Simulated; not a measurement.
# Vibrations at H_i in CaWO4 (I4_1/a)

Aim: the vibrational modes that H_i brings to CaWO4 (I4_1/a) at charge +1. Model: a cell of 144 host atoms with 1 H put in, relaxed beforehand.

Calculated with an electronic-structure code; plane-wave PAW DFT, PBEsol; finite-displacement force constants among the atoms nearest to a defect, the others at rest.

## 1. The starting structure

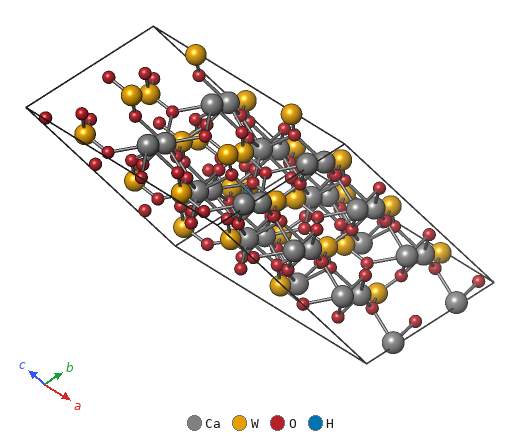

The starting structure, seen slightly off an axis (calcium grey, tungsten orange, oxygen red, hydrogen blue). Bonds to atoms that aren't drawn are left out. H lies hidden behind other atoms in this view. Some periodic images of atoms are drawn too.

The cell holds 145 atoms: 24 Ca, 24 W, 96 O and 1 H. Its edges and angles: a = 13.462 Å, b = 13.462 Å, c = 20.193 Å, α = 134.3°, β = 134.3°, γ = 66.6°. It derives from CaWO4 (space group I4_1/a). Nearest the centre at fractional (0.768, 0.518, 0.500): H145 at 1.08 Å, O126 at 1.79 Å, O89 at 1.88 Å, O93 at 2.05 Å, O130 at 2.12 Å, O131 at 2.34 Å, O96 at 2.35 Å, W123 at 2.51 Å. The cell carries charge +1.

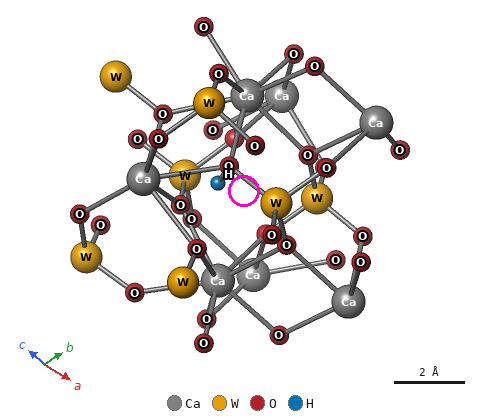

The atoms within 5 Å of the centre. A ring marks the centre wherever it is empty.

The cell's shortest repeat is 12.4 Å.

## 2. Vibrational modes, charge +1

Forces under small displacements give the force constants. A mode that lives on the defect needs only the atoms around it, at up to six displacements each.

The 6 atoms nearest to the defect's light atom are displaced in turn, the others stay at rest.

Input file phon.qp1/input.yaml:

```yaml
crystal:
  lattice:
    - [-5.22304128, 5.22304128, 11.25480053]
    - [5.22304128, -5.22304128, 11.25480053]
    - [7.83456193, 7.83456193, -16.8822008]
  atoms:
    - { symbol: Ca, position: [0.12526932458, 0.37573849443, 0.16721822007] }
    - { symbol: Ca, position: [0.25329025428, 0.25114653888, 0.00304472063] }
[... 4 atom lines left out ...]
    - { symbol: O, position: [0.30856657746, 0.24952083069, 0.14671025992] }
[... 4 atom lines left out ...]
    - { symbol: O, position: [0.47276971801, 0.42228046784, 0.20708536373] }
    - { symbol: Ca, position: [0.12860433737, 0.37592730897, 0.50192823185] }
[... 15 atom lines left out ...]
    - { symbol: O, position: [0.09059019268, 0.3776560625, 0.70211760926] }
[... 12 atom lines left out ...]
    - { symbol: O, position: [0.3364290577, 0.53286512002, 0.30411116007] }
[... 13 atom lines left out ...]
    - { symbol: O, position: [0.04447810526, 0.59196076703, 0.53173291529] }
[... 4 atom lines left out ...]
    - { symbol: Ca, position: [0.12369706405, 0.87447974689, 0.83050437363] }
[... 2 atom lines left out ...]
    - { symbol: W, position: [-0.00189309531, 0.49149625925, 0.66696891052] }
[... 3 atom lines left out ...]
    - { symbol: O, position: [0.01511563404, 0.57921401881, 0.83168550465] }
[... 2 atom lines left out ...]
    - { symbol: O, position: [0.11193542263, 0.65628484859, 0.79050072706] }
[... 1 atom line left out ...]
    - { symbol: Ca, position: [0.62789427986, 0.37673260018, 0.16926240055] }
[... 6 atom lines left out ...]
    - { symbol: O, position: [0.54052444203, 0.09371957328, 0.1998978786] }
[... 1 atom line left out ...]
    - { symbol: O, position: [0.91181740073, 0.20380998798, 0.30121646973] }
    - { symbol: O, position: [0.6233617471, 0.16572375412, 0.13490513559] }
[... 1 atom line left out ...]
    - { symbol: Ca, position: [0.61105133606, 0.36739683181, 0.49578010225] }
    - { symbol: Ca, position: [0.75176263825, 0.24625050938, 0.33140784782] }
[... 2 atom lines left out ...]
    - { symbol: O, position: [0.59969654899, 0.39154130664, 0.38159987858] }
[... 1 atom line left out ...]
    - { symbol: O, position: [0.81151158679, 0.25881739913, 0.48623955574] }
[... 1 atom line left out ...]
    - { symbol: O, position: [0.76195097742, 0.4644410735, 0.37441762465] }
[... 2 atom lines left out ...]
    - { symbol: O, position: [0.97375114712, 0.42059610294, 0.54215227284] }
[... 8 atom lines left out ...]
    - { symbol: O, position: [0.74441035084, 0.45859541524, 0.69566699717] }
[... 8 atom lines left out ...]
    - { symbol: O, position: [0.83911730061, 0.53563699895, 0.30810956513] }
[... 6 atom lines left out ...]
    - { symbol: Ca, position: [0.62439387434, 0.87669432447, 0.49838701681] }
[... 1 atom line left out ...]
    - { symbol: W, position: [0.87870946069, 0.63082440724, 0.50114203989] }
    - { symbol: W, position: [0.50336620703, 0.5013117072, 0.33788610561] }
[... 1 atom line left out ...]
    - { symbol: O, position: [0.8100977899, 0.53208296833, 0.61293526266] }
    - { symbol: O, position: [0.79447403215, 0.74837014201, 0.46781556025] }
    - { symbol: O, position: [0.53567811825, 0.59186379275, 0.52675228528] }
[... 1 atom line left out ...]
    - { symbol: O, position: [0.90678828528, 0.70762693547, 0.63037957019] }
    - { symbol: O, position: [0.61697091622, 0.66863389449, 0.46534113781] }
[... 2 atom lines left out ...]
    - { symbol: Ca, position: [0.74528867208, 0.76316208079, 0.66878316083] }
[... 4 atom lines left out ...]
    - { symbol: O, position: [0.78748653697, 0.74021789176, 0.79518925781] }
[... 1 atom line left out ...]
    - { symbol: O, position: [0.75368573881, 0.96662694267, 0.7018794013] }
[... 2 atom lines left out ...]
    - { symbol: O, position: [0.9637565026, 0.92043643582, 0.86438453656] }
    - { symbol: H, position: [0.74246532328, 0.48545520205, 0.52375801487] }
  host:
    repeats: [2, 2, 3]
    atoms:
      - { symbol: Ca, position: [0.25, 0.75, 0.5] }
      - { symbol: Ca, position: [0.5, 0.5, 0.0] }
      # ... 10 more atoms of the perfect host
total_charge: 1
basis:
  ecutwfc: 420
  xc_grid: 2
hamiltonian:
  xc: pbesol
kpoints:
  mp_grid: { grid: [1, 1, 1] }
scf:
  occupations: { method: fermi_dirac, width: 0.01 }
  max_iter: 80
output: {}
checkpoint:
  read: "../qp1.relax_smeared.run"
  write: "../phon.qp1.run"
  compress: false
  write_wavefunctions: false
  write_every: 100000
phonons:
  supercell: [1, 1, 1]
  displaced_sites: [63, 84, 88, 90, 125, 144]
```

The run is started by

```bash
$ dft run input.yaml --threads 4 --pin off --max-ram 15073MiB --backend cpu --events-out ev --progress --plain --runs-dir out
```

Numbers of over 12 decimals in the logs are rounded to 6 here.

What it wrote:

```text
[... repeated set-up lines and file paths are left out, and long positions are rounded to six places ...]
Engine: dft, aarch64-unknown-linux-gnu
Pseudopotentials: kind: paw
Pseudopotential: Ca, paw, valence charge 10, recommended cutoff 420 eV (normal), Ca.paw
Pseudopotential: W, paw, valence charge 14, recommended cutoff 420 eV (normal), W.paw
Pseudopotential: O, paw, valence charge 6, recommended cutoff 420 eV (normal), O.paw
Pseudopotential: H, paw, valence charge 1, recommended cutoff 420 eV (normal), H.paw
Functional definition: PBEsol
  exchange = pbesol_x
  correlation = pbesol_c
Crystal: 145 atoms, lattice volume = 1842.197 Å³
Basis set: ecut = 420 eV, 36007 PW (Γ), exchange–correlation on 180×180×270 points (8 copies of the dense FFT grid, shifted against one another)
Bands: 721, of which v1, the nominal top of the filled ones, is band 576 counted from 1 (575 counted from 0)
Symmetry: 1 space group operations
k-points: 1
Non-local potential: Ca, projectors of the file, l = 0: 3, l = 1: 2, l = 2: 2
Non-local potential: W, projectors of the file, l = 0: 3, l = 1: 2, l = 2: 2, l = 3: 1
Non-local potential: O, projectors of the file, l = 0: 2, l = 1: 2, l = 2: 1
Non-local potential: H, projectors of the file, l = 0: 2, l = 1: 1
PAW form: soft (Blöchl's): semilocal exchange-correlation on the pseudo side does not see the compensation charge
PAW frozen core: Ca, regenerated for the run's functional, and the local potential with it (the file was generated under x = pbe(κ = 0.804, μ = 0.219515), c = pbe(β = 0.066725))
PAW frozen core: W, regenerated for the run's functional, and the local potential with it (the file was generated under x = pbe(κ = 0.804, μ = 0.219515), c = pbe(β = 0.066725))
PAW frozen core: O, regenerated for the run's functional, and the local potential with it (the file was generated under x = pbe(κ = 0.804, μ = 0.219515), c = pbe(β = 0.066725))
PAW one-centre angular grid: Ca, 110 points (default); XC on 64 Gauss nodes
PAW one-centre angular grid: W, 590 points (default); XC on 64 Gauss nodes
PAW one-centre angular grid: O, 110 points (default); XC on 64 Gauss nodes
PAW one-centre angular grid: H, 110 points (default); XC on 64 Gauss nodes
Initial density: read from a saved state, or passed on in memory by an earlier SCF of this step, an earlier step, the calling program or the single point that the run made first
Initial wavefunctions: those read from a saved state, or passed on in memory by an earlier step or the calling program
Functional: x = pbesol(κ = 0.804, μ = 0.123457), c = pbesol(β = 0.046)
iter 1 solved again at ethr=1.47e-12 eV; its pass at ethr=3.10e-3 eV (dr2=1.70e-8 eV) is discarded
SCF iter   1: F=—  HF=-343216.383050 eV  |F-HF|=—  |Δ(HF+E_count)|=         —  Δρ=7.81e-7  dr2=1.69e-8  ethr=1.47e-12  ⟨swp⟩=2.0  Hψ=2557  notcnv=0
preconditioner: auto → Resta (q_TF=auto, 2.523 Å⁻¹)  ε∞=4.5  [insulator: Δε(μ)=3.643 eV  Ē_g=13.914 eV  σ=0.010 eV  W_gap=1.00  n_scr=488 (ndim 8)  ℏωp=26.1 eV  f_vac=0.035  D(μ)=0.00/eV (n_scr^D=0)  ε∞_Penn≈4.5]
SCF iter   2: F=—  HF=-343216.383050 eV  |F-HF|=—  |Δ(HF+E_count)|=   4.48e-9  Δρ=5.13e-7  dr2=8.33e-9  ethr=1.47e-12  ⟨swp⟩=2.0  Hψ=722  notcnv=0
SCF iter   3: F=—  HF=-343216.383050 eV  |F-HF|=—  |Δ(HF+E_count)|=   5.82e-9  Δρ=5.61e-7  dr2=6.32e-9  ethr=1.00e-12  ⟨swp⟩=2.0  Hψ=1103  notcnv=0
SCF iter   4: F=—  HF=-343216.383050 eV  |F-HF|=—  |Δ(HF+E_count)|=  3.49e-10  Δρ=6.76e-8  dr2=6.54e-11  ethr=1.00e-12  ⟨swp⟩=4.0  Hψ=3017  notcnv=0
SCF iter   5: F=-343216.383050 eV  HF=-343216.383050 eV  |F-HF|=1.16e-10  |Δ(HF+E_count)|=  2.33e-10  Δρ=4.57e-8  dr2=3.55e-11  ethr=1.00e-12  ⟨swp⟩=4.0  Hψ=2131  notcnv=0
SCF 1 converged in 5 iterations: F = -343216.383050 eV  dr2 = 3.55e-11
[...]
SCF 2 converged in 9 iterations: F = -343216.383015 eV  dr2 = 4.43e-12
[...]
SCF 8 converged in 11 iterations: F = -343216.383034 eV  dr2 = 3.79e-12
[...]
SCF 9 converged in 4 iterations: F = -343216.383027 eV  dr2 = 5.32e-12
[...]
SCF 10 converged in 11 iterations: F = -343216.383030 eV  dr2 = 3.09e-12
[...]
SCF 11 converged in 5 iterations: F = -343216.383029 eV  dr2 = 2.32e-12
[...]
SCF 12 converged in 11 iterations: F = -343216.383012 eV  dr2 = 1.43e-12
[...]
SCF 13 converged in 5 iterations: F = -343216.383030 eV  dr2 = 1.85e-12
[...]
SCF 14 converged in 9 iterations: F = -343216.383028 eV  dr2 = 4.38e-12
[...]
SCF 33 converged in 5 iterations: F = -343216.382859 eV  dr2 = 3.35e-12
[...]
SCF 34 converged in 11 iterations: F = -343216.382865 eV  dr2 = 6.64e-13
[...]
SCF 35 converged in 5 iterations: F = -343216.382870 eV  dr2 = 3.56e-12
[...]
SCF 36 converged in 11 iterations: F = -343216.382866 eV  dr2 = 4.52e-12
[...]
SCF 37 converged in 5 iterations: F = -343216.382913 eV  dr2 = 2.39e-12
SCF converged after 5 iterations
Free energy (F): -343216.383050 eV
Harris-Foulkes:  -343216.383050 eV  (|F-HF|=1.16e-10)
Internal energy: -343216.383050 eV  (E = F + TS)
E sigma→0 (E₀):  -343216.383050 eV
Fermi energy:    9.265132 eV
--- Per-component energies (eV) ---
  E_band       = -9374.297601
  E_kinetic    = 34167.818163
  E_local      = -75597.016790  (includes V_loc(G=0)·N_el)
  E_nonlocal   = 6234.565957
  E_hartree    = 26278.764958
  E_xc         = -16580.183346
  E_vxc        = -18733.442990  (∫ρ·V_xc dr)
  E_paw        = -237154.330141  (= ΣΔE_a)
  E_vpaw       = -8003.983703  (= ΣTr[D̂ρ^β])
  E_aug_tail   = 0.231877  (compensation charges beyond the density's cutoff)
  E_ewald      = -80577.795443
  E_core_change = 11.561715  (= ΣΔE_core)
  E_smearing   = -0.000000  (= −TS)
  E_closure    = 0.000000  (closes the sum)
  E_deformation_potential = 17.157017  (in the stress; not in F)
  Σ components = -343216.383050   (vs F -343216.383050, Δ=0.00e0)
--- Forces (eV/Å), atoms counted from 1 ---
  atom   1  Ca    -0.00158664     0.00008429    -0.00009476
  atom   2  Ca    -0.00013559     0.00037132    -0.00121794
  [... 83 atoms left out ...]
  atom  86  Ca    -0.00250474     0.00189016     0.00051003
  [... 2 atoms left out ...]
  atom  89  O      0.00030908    -0.00327402     0.00141735
  [... 3 atoms left out ...]
  atom  93  O     -0.00127279    -0.00158371     0.00071842
  [... 2 atoms left out ...]
  atom  96  O     -0.00726108    -0.00559245     0.00477443
  [... 26 atoms left out ...]
  atom 123  W      0.00331732     0.00456130    -0.00117062
  atom 124  W      0.00238633     0.00445885     0.00206061
  [... 1 atom left out ...]
  atom 126  O     -0.00308984    -0.00545869     0.00845388
  [... 3 atoms left out ...]
  atom 130  O     -0.00110722    -0.00075686     0.00235454
  atom 131  O      0.00031583    -0.00088358    -0.00088414
  [... 13 atoms left out ...]
  atom 145  H      0.00541346     0.00475781    -0.00403418
  max |Σ_I F_I| component: 7.15e-7 eV/Å
--- Band table (eV) ---
  k-point 0: bands = ["-66.6209", "-66.2400", "-66.1933", "-66.1479", [... 713 left out ...] "15.2401", "15.2636", "15.2696", "15.2802"]
--- Phonons: 36 displaced members + reference (amplitude 0.0025 Å, Σ member SCF iterations 266) ---
  symmetry images taken by strict's conditions (phonons.symmetry_images: auto; settled by no image being taken that strict refuses)
  force constants formed among 6 of 145 sites (W 63, Ca 84, O 88, O 90, O 125, H 144); the other 139 at rest. The modes move the named sites alone.
  the frequencies, the zero-point energy and the sums are of the block with the acoustic sum rule laid on its rows. Row sums over every site: 2.7e-4 eV/Å² at the most
  transpose residual: 3.0e-4 eV/Å²
  largest component of a force at the reference: 9.3e-3 eV/Å on a named site, 8.1e-3 eV/Å on a site at rest
  frequencies among the named sites at Γ of the cell (cm⁻¹): 191.03 201.28 213.93 222.74 262.31 264.89 279.86 287.78 312.22 330.94 350.54 385.71 632.60 717.61 773.97 998.57 1079.38 2767.77
  unstable modes among the named sites: 0
  frequencies as built, with no sum rule (cm⁻¹): 191.03 201.28 213.93 222.74 262.31 264.88 279.86 287.78 312.22 330.94 350.54 385.71 632.60 717.61 773.97 998.57 1079.38 2767.77
  zero-point energy: 0.636853 eV/cell   skipped modes (ω ≤ 0): 0
  not written: the harmonic force-constant file, the file of eigenvectors (these modes' are written with the force constants), the density of states and the dispersion, which are of every site
```

The job ended after 26 min (4 threads of Arm Neoverse V1, shared host; peak memory 3.8 GiB).

Frequencies (cm⁻¹): 191, 201, 214, 223, 262, 265, 280, 288, 312, 331, 351, 386, 633, 718, 774, 999, 1079, 2768.

The highest modes, neighbours within 0.3 cm⁻¹ together, with the atoms that hold the largest share of the mass-weighted motion:

| mode (cm⁻¹) | modes | mostly on | share |
| --- | --- | --- | --- |
| 2768 | 1 | H145 | 0.93 |
| 1079 | 1 | H145 | 0.96 |
| 999 | 1 | H145 | 0.92 |
| 774 | 1 | O91 | 0.92 |
| 718 | 1 | O89 | 0.87 |
| 633 | 1 | O126 | 0.85 |
| 386 | 1 | 3 O atoms | 0.93 |
| 351 | 1 | 3 O atoms | 0.87 |
| 331 | 1 | 3 O atoms | 0.68 |
| 312 | 1 | O91 | 0.57 |
| 288 | 1 | O89 | 0.53 |
| 280 | 1 | 2 O atoms | 0.58 |

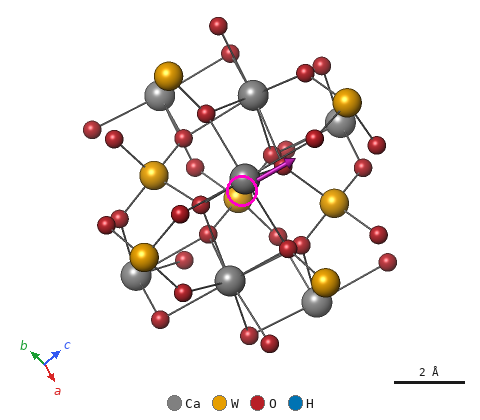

Displacements in the mode at 2768 cm⁻¹; arrows are exaggerated. A ring marks the centre wherever it is empty. H lies hidden behind other atoms in this view.

The same force constants with one atom's mass changed (harmonic; one of equivalent atoms and modes; a selection: the three modes with most weight on each atom were tried, and rows pass where the shift fits the atom's share). 0.113 u is the muon, whose zero-point motion makes the harmonic value poor.

| atom | mass (u) | new mass (u) | mode (cm⁻¹) | with the new mass (cm⁻¹) | old over new |
| --- | --- | --- | --- | --- | --- |
| H145 | 1.008 | 0.113 | 2768 | 8013 | 0.345 |
| H145 | 1.008 | 0.113 | 1079 | 3178 | 0.340 |
| H145 | 1.008 | 2.014 | 2768 | 2022 | 1.369 |
| H145 | 1.008 | 2.014 | 1079 | 788 | 1.369 |
| H145 | 1.008 | 3.016 | 2768 | 1704 | 1.624 |
| H145 | 1.008 | 3.016 | 1079 | 680 | 1.587 |
| O89 | 15.999 | 17.999 | 718 | 682 | 1.052 |
| O126 | 15.999 | 17.999 | 633 | 601 | 1.052 |
| O126 | 15.999 | 17.999 | 386 | 377 | 1.023 |
| O89 | 15.999 | 17.999 | 350 | 344 | 1.020 |
| O89 | 15.999 | 17.999 | 288 | 281 | 1.025 |
| O126 | 15.999 | 17.999 | 265 | 258 | 1.026 |

## 3. What came out

* atoms displaced: 6
* highest modes: 2768, 1079, 999, 774 cm⁻¹
* highest mode lies on: H145, share 0.93

What this shows: The highest mode among the displaced atoms lies at 2768 cm⁻¹, with a share of 0.93 on H145. More than 3 % above the host's highest zone-centre mode (906 cm⁻¹, from a linear-response run of the host's unit cell, which may be at another functional or a lower cutoff, so it is good to some per cent) lie 2768 cm⁻¹ (H145), 1079 cm⁻¹ (H145), 999 cm⁻¹ (H145). A mode above the host's spectrum can't spread into the crystal, and holding atoms can only lower the highest mode, so that one is local unless the host has higher modes off the zone centre. In the relaxed cell the nearest neighbours of H145 are O126 at 1.02 Å, O89 at 1.64 Å and Ca85 at 2.36 Å. Deuterium moves the 2768 cm⁻¹ mode to 2022 cm⁻¹, a ratio of 1.369 against √2 = 1.414 for a hydrogen on a fixed wall. These values are harmonic: anharmonicity lowers a free stretch of hydrogen by some per cent, and for hydrogen in a short hydrogen bond or a bridge it is much larger. Limits: harmonic modes at zero temperature, the far atoms held, one cell of 145 atoms sampled at the zone centre, and PBEsol's own bond lengths, which move frequencies by a few per cent.

[Logs are printed without paths, hosts, clocks, repeated set-up lines and the standing remarks that a program may print on its own settings, such as how far it seeks lower states.]

[Hosts, paths, dates, database ids (printed as entryN), source tags and the programs' standing remarks are cut or masked in the printed files.]

[For some hosts the program warned that the k-mesh of the response run may be too coarse for force constants and the static dielectric constant; such warnings are not shown here.]
